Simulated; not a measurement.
# Counting the atoms in a cell of C₃N₄

C₃N₄ in the cubic space group P4̄3m; a = 3.430 Å. The picture shows the structure after relaxing cell and atoms with PBEsol.

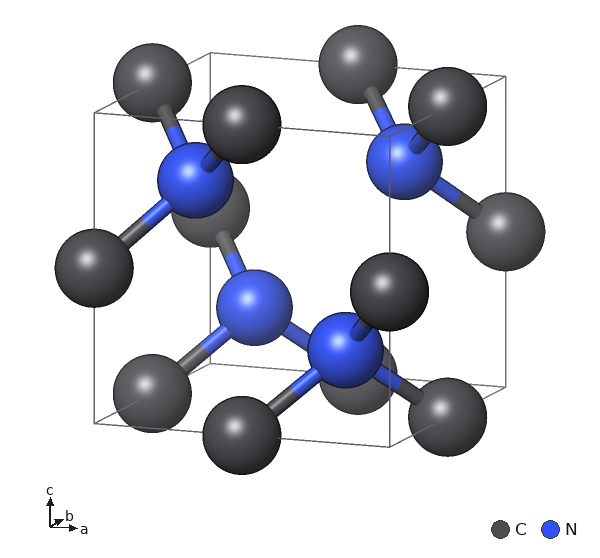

The picture shows more atoms than one cell owns: a corner is shared by eight cells, an edge by four and a face by two. That gives:

| element | place | drawn | share of each | atoms |
| --- | --- | --- | --- | --- |
| C | on an edge | 12 | 1/4 | 3 |
| N | inside | 4 | 1 | 4 |

So the cell holds 3 C and 4 N, which is one formula unit of C₃N₄.

Its volume is 40.35 Å³ and the atoms in it weigh 92.06 u, so the density is 92.06 × 1.6605 / 40.35 = 3.79 g/cm³.

The structure is taken as given: this run doesn't tell whether it is the form that the compound takes at room conditions.

Cost of the run (cell relaxation, PBEsol, C3N4, 7 atoms, k-mesh 8×8×8, cutoff 420 eV): 16 s of wall time on 4 threads of Arm Neoverse N1, overloaded host.
